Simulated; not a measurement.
Run report: CH6O2SSi, geometry relaxation (part 1 of 2)

- system: CH6O2SSi
- method: RKS PBE0-D4/def2-SVP

The input holds or restrains some coordinates. Figures and captions count atoms from 1; the log counts them from 0 in places.

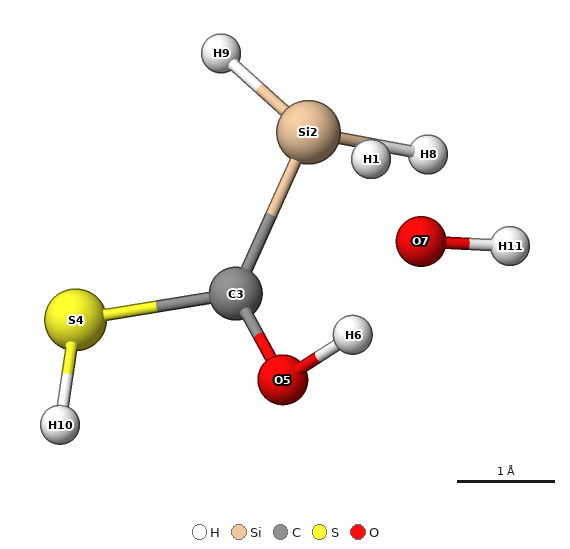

The structure as given in the input (ball-and-stick view, seen at a tilt; atoms are numbered from 1 in the order of the input).

Input
```yaml
crystal:
  periodic: [false, false, false]
  atoms:
    - {symbol: H, position_ang: [1.271000, 0.084200, 0.838000]}
    - {symbol: Si, position_ang: [0.707200, 1.122400, -0.532500]}
    - {symbol: C, position_ang: [-0.841200, 0.103600, -0.387400]}
    - {symbol: S, position_ang: [-2.402700, 0.887600, -0.429000]}
    - {symbol: O, position_ang: [-0.863800, -1.101800, 0.101400]}
    - {symbol: H, position_ang: [0.072300, -1.294000, 0.616800]}
    - {symbol: O, position_ang: [1.295700, -1.102600, 1.315100]}
    - {symbol: H, position_ang: [1.496700, 0.492600, -1.597200]}
    - {symbol: H, position_ang: [0.347200, 2.482200, -0.906800]}
    - {symbol: H, position_ang: [-3.072900, -0.116100, 0.142600]}
    - {symbol: H, position_ang: [1.990700, -1.558200, 0.839000]}
basis:
  gaussian: {orbitals: def2-SVP}
hamiltonian: {xc: pbe0, dispersion: d4}
relax: {f_tol: 0.04, max_steps: 150, escape_saddle: false, constraints: [{distance: [4, 5]}, {distance: [0, 6]}, {distance: [0, 1]}, {distance: [5, 6]}]}
```

Run on 8 threads of AMD EPYC, 31 GiB of memory available, shared host.

Launched with:
```bash
dft run in.yaml --threads 8 --pin off --events-out ev --progress --plain --max-ram 19148MiB
```

The program's output
```
Functional definition: PBE0
  name "PBE0"
  cite "Adamo & Barone, J. Chem. Phys. 110, 6158 (1999) doi:10.1063/1.478522"
  cite "Perdew, Burke & Ernzerhof, Phys. Rev. Lett. 77, 3865 (1996) doi:10.1103/PhysRevLett.77.3865"
  parent pbe
  parameter a = 0.25
  parameter kappa = 0.804
  parameter beta = 0.06672455060314922
  exchange = (1 - a)*pbe_x(kappa = kappa, mu = beta*pi^2/3) + a*exact_x
  correlation = pbe_c(beta = beta)
1132 factors; integrals over basis functions are off by at most 4.9e-4 eV
mean field evaluation 1: about -23911.0367 eV, gradient 5.5e1 eV
mean field evaluation 2: about -23894.1373 eV, gradient 1.0e2 eV
mean field evaluation 4: about -23916.6977 eV, gradient 7.6e0 eV
mean field evaluation 8: about -23916.8667 eV, gradient 2.3e-1 eV
mean field evaluation 16: about -23916.8668 eV, gradient 1.5e-5 eV
mean field -23916.86681797 eV, -878.9286441258 hartree, gradient 1.5e-5 eV, S^2 0.000000; 0 other end points of the search recorded, 0 dependent functions left out
the calculation of the forces begins
reference -23916.86684256 eV, -878.9286450295 hartree; 29, 29 occupied and 79, 79 virtual orbitals, 1132 factors
relax step   1: F+E_penalty+E_count = -23917.08566020 eV  Δ(F+E_penalty+E_count) = +0.000e0 eV  max|allowed force component| = 1.137e0 eV/Å  Δτ_max = 0.0000 Å  (29 SCF iters, accepted)
  distance O 4 - H 5 held at 1.085754 Å   reaction = -9.3330e-2 eV/Å
  distance H 0 - O 6 held at 1.279347 Å   reaction = +1.7935e0 eV/Å
  distance H 0 - Si 1 held at 1.809420 Å   reaction = +2.8312e-1 eV/Å
  distance H 5 - O 6 held at 1.421606 Å   reaction = +7.2785e-1 eV/Å
these checks for a lower state are left out or cut short: starts, cluster_reference, orbital_swaps, neighbouring_geometries, increment
1132 factors; integrals over basis functions are off by at most 5.1e-4 eV
mean field -23916.93305315 eV, -878.9310782237 hartree, gradient 1.1e-5 eV, S^2 0.000000; 0 other end points of the search recorded, 0 dependent functions left out
the calculation of the forces begins
reference -23916.93307785 eV, -878.9310791315 hartree; 29, 29 occupied and 79, 79 virtual orbitals, 1132 factors
relax step   2: F+E_penalty+E_count = -23917.15313329 eV  Δ(F+E_penalty+E_count) = -6.747e-2 eV  max|allowed force component| = 1.065e0 eV/Å  Δτ_max = 0.1757 Å  (33 SCF iters, accepted)
  distance O 4 - H 5 held at 1.085754 Å   reaction = -1.4431e-1 eV/Å
  distance H 0 - O 6 held at 1.279347 Å   reaction = +1.5311e0 eV/Å
  distance H 0 - Si 1 held at 1.809420 Å   reaction = -5.1200e-2 eV/Å
  distance H 5 - O 6 held at 1.421606 Å   reaction = +5.7472e-1 eV/Å
these checks for a lower state are left out or cut short: starts, cluster_reference, orbital_swaps, neighbouring_geometries, increment
1132 factors; integrals over basis functions are off by at most 5.1e-4 eV
mean field -23917.00589752 eV, -878.9337552049 hartree, gradient 2.3e-5 eV, S^2 0.000000; 0 other end points of the search recorded, 0 dependent functions left out
the calculation of the forces begins
reference -23917.00592225 eV, -878.9337561139 hartree; 29, 29 occupied and 79, 79 virtual orbitals, 1132 factors
relax step   3: F+E_penalty+E_count = -23917.22609536 eV  Δ(F+E_penalty+E_count) = -7.296e-2 eV  max|allowed force component| = 1.031e0 eV/Å  Δτ_max = 0.0599 Å  (31 SCF iters, accepted)
  distance O 4 - H 5 held at 1.085754 Å   reaction = -2.0441e-1 eV/Å
  distance H 0 - O 6 held at 1.279347 Å   reaction = +1.5304e0 eV/Å
  distance H 0 - Si 1 held at 1.809420 Å   reaction = -9.7556e-2 eV/Å
  distance H 5 - O 6 held at 1.421606 Å   reaction = +5.4858e-1 eV/Å
these checks for a lower state are left out or cut short: starts, cluster_reference, orbital_swaps, neighbouring_geometries, increment
1132 factors; integrals over basis functions are off by at most 4.2e-4 eV
mean field evaluation 32: about -23916.7366 eV, gradient 8.0e0 eV
mean field -23917.02713581 eV, -878.9345356977 hartree, gradient 1.6e-5 eV, S^2 0.000000; 0 other end points of the search recorded, 0 dependent functions left out
the calculation of the forces begins
reference -23917.02716071 eV, -878.9345366128 hartree; 29, 29 occupied and 79, 79 virtual orbitals, 1132 factors
relax step   4: F+E_penalty+E_count = -23917.24864579 eV  Δ(F+E_penalty+E_count) = -2.255e-2 eV  max|allowed force component| = 4.118e-1 eV/Å  Δτ_max = 0.2000 Å  (32 SCF iters, accepted)
  distance O 4 - H 5 held at 1.085754 Å   reaction = -3.2023e-2 eV/Å
  distance H 0 - O 6 held at 1.279347 Å   reaction = +1.6501e0 eV/Å
  distance H 0 - Si 1 held at 1.809420 Å   reaction = -4.8271e-1 eV/Å
  distance H 5 - O 6 held at 1.421606 Å   reaction = +6.5777e-1 eV/Å
these checks for a lower state are left out or cut short: starts, cluster_reference, orbital_swaps, neighbouring_geometries, increment
1132 factors; integrals over basis functions are off by at most 4.8e-4 eV
mean field -23917.06957365 eV, -878.9360952595 hartree, gradient 1.3e-5 eV, S^2 0.000000; 0 other end points of the search recorded, 0 dependent functions left out
the calculation of the forces begins
reference -23917.06959858 eV, -878.9360961758 hartree; 29, 29 occupied and 79, 79 virtual orbitals, 1132 factors
relax step   5: F+E_penalty+E_count = -23917.29113255 eV  Δ(F+E_penalty+E_count) = -4.249e-2 eV  max|allowed force component| = 3.475e-1 eV/Å  Δτ_max = 0.0939 Å  (31 SCF iters, accepted)
  distance O 4 - H 5 held at 1.085754 Å   reaction = -8.1755e-2 eV/Å
  distance H 0 - O 6 held at 1.279347 Å   reaction = +1.4991e0 eV/Å
  distance H 0 - Si 1 held at 1.809420 Å   reaction = -2.9530e-1 eV/Å
  distance H 5 - O 6 held at 1.421606 Å   reaction = +6.4127e-1 eV/Å
these checks for a lower state are left out or cut short: starts, cluster_reference, orbital_swaps, neighbouring_geometries, increment
1132 factors; integrals over basis functions are off by at most 4.8e-4 eV
mean field -23917.08063508 eV, -878.9365017597 hartree, gradient 2.0e-5 eV, S^2 0.000000; 0 other end points of the search recorded, 0 dependent functions left out
the calculation of the forces begins
reference -23917.08066015 eV, -878.9365026811 hartree; 29, 29 occupied and 79, 79 virtual orbitals, 1132 factors
relax step   6: F+E_penalty+E_count = -23917.30168129 eV  Δ(F+E_penalty+E_count) = -1.055e-2 eV  max|allowed force component| = 6.615e-2 eV/Å  Δτ_max = 0.0988 Å  (31 SCF iters, accepted)
  distance O 4 - H 5 held at 1.085754 Å   reaction = -1.7196e-1 eV/Å
  distance H 0 - O 6 held at 1.279347 Å   reaction = +1.5017e0 eV/Å
  distance H 0 - Si 1 held at 1.809420 Å   reaction = -9.2692e-2 eV/Å
  distance H 5 - O 6 held at 1.421606 Å   reaction = +6.9098e-1 eV/Å
these checks for a lower state are left out or cut short: starts, cluster_reference, orbital_swaps, neighbouring_geometries, increment
1132 factors; integrals over basis functions are off by at most 4.9e-4 eV
mean field -23917.08198761 eV, -878.9365514644 hartree, gradient 1.5e-5 eV, S^2 0.000000; 0 other end points of the search recorded, 0 dependent functions left out
the calculation of the forces begins
reference -23917.08201277 eV, -878.9365523889 hartree; 29, 29 occupied and 79, 79 virtual orbitals, 1132 factors
relax step   7: F+E_penalty+E_count = -23917.30299544 eV  Δ(F+E_penalty+E_count) = -1.314e-3 eV  max|allowed force component| = 9.876e-2 eV/Å  Δτ_max = 0.0457 Å  (31 SCF iters, accepted)
  distance O 4 - H 5 held at 1.085754 Å   reaction = -1.5599e-1 eV/Å
  distance H 0 - O 6 held at 1.279347 Å   reaction = +1.4756e0 eV/Å
  distance H 0 - Si 1 held at 1.809420 Å   reaction = -1.0399e-1 eV/Å
  distance H 5 - O 6 held at 1.421606 Å   reaction = +7.1402e-1 eV/Å
these checks for a lower state are left out or cut short: starts, cluster_reference, orbital_swaps, neighbouring_geometries, increment
1132 factors; integrals over basis functions are off by at most 4.8e-4 eV
mean field evaluation 64: about -23917.0833 eV, gradient 1.5e-4 eV
mean field -23917.08334113 eV, -878.9366012052 hartree, gradient 1.7e-5 eV, S^2 0.000000; 0 other end points of the search recorded, 0 dependent functions left out
the calculation of the forces begins
reference -23917.08336627 eV, -878.9366021292 hartree; 29, 29 occupied and 79, 79 virtual orbitals, 1132 factors
relax step   8: F+E_penalty+E_count = -23917.30454651 eV  Δ(F+E_penalty+E_count) = -1.551e-3 eV  max|allowed force component| = 3.371e-2 eV/Å  Δτ_max = 0.0167 Å  (32 SCF iters, accepted)
```

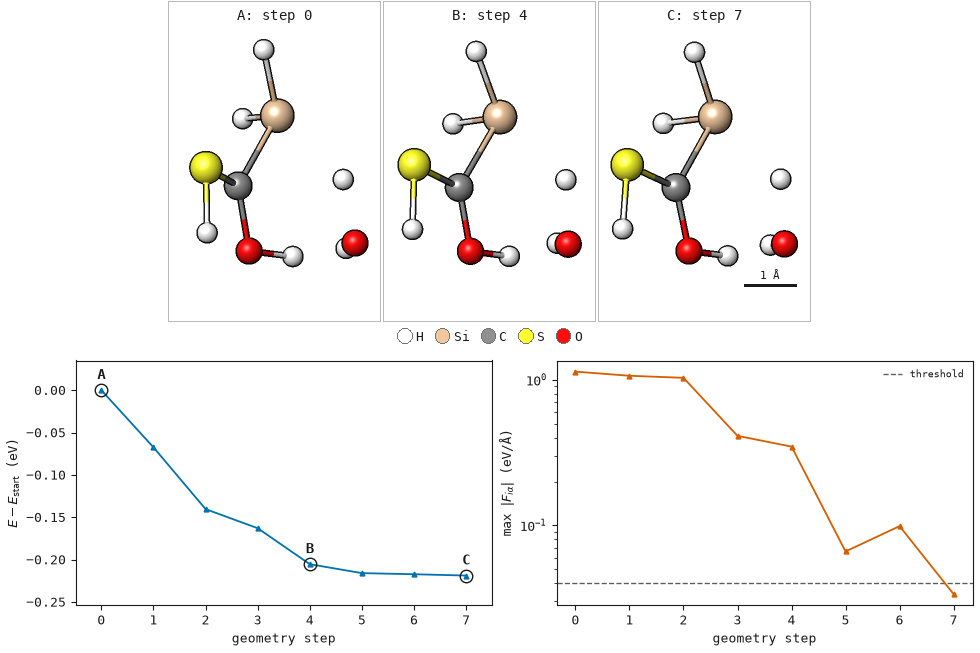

Frames of the restrained relaxation (ball-and-stick view, seen at a tilt) above the curves, on which the letters mark them (the first geometry is step 0 here and step 1 in the log).

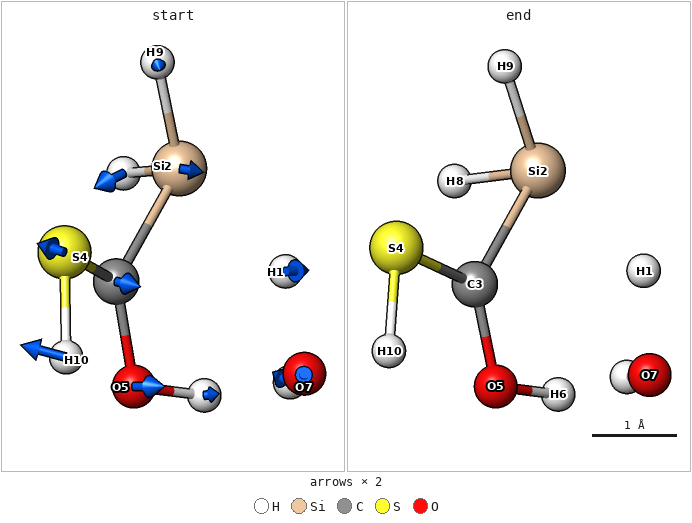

Before (left) and after (right) the restrained relaxation, at one scale (ball-and-stick view, seen at a tilt). The blue arrows give the displacements, magnified 2 times. Over 7 geometry steps the energy falls by 0.219 eV. The largest force component left free by the constraints goes from 1.1 to 0.034 eV/Å. The largest move after the best rigid fit is that of H10, 0.29 Å. Largest moves by element: H 0.29 Å, O 0.24 Å, S 0.21 Å, C 0.19 Å, Si 0.16 Å. Among the contacts that change: Si2–C3 1.859 → 1.937 Å, Si2–H9 1.456 → 1.506 Å, Si2–H8 1.467 → 1.511 Å, C3–O5 1.301 → 1.269 Å. Among the angles that change: C3–Si2–H8 105.6° → 96.8°, C3–Si2–H9 109.0° → 101.4°, H8–Si2–H9 110.3° → 104.7°. (Atoms are counted from 1 in the order of the input.)

Time and hardware: the PBE0-D4/def2-SVP run behind this (11 atoms in its input) took 4.1 s of wall time on 8 threads of AMD EPYC 9R45. The machine was shared, and the program was a development build.
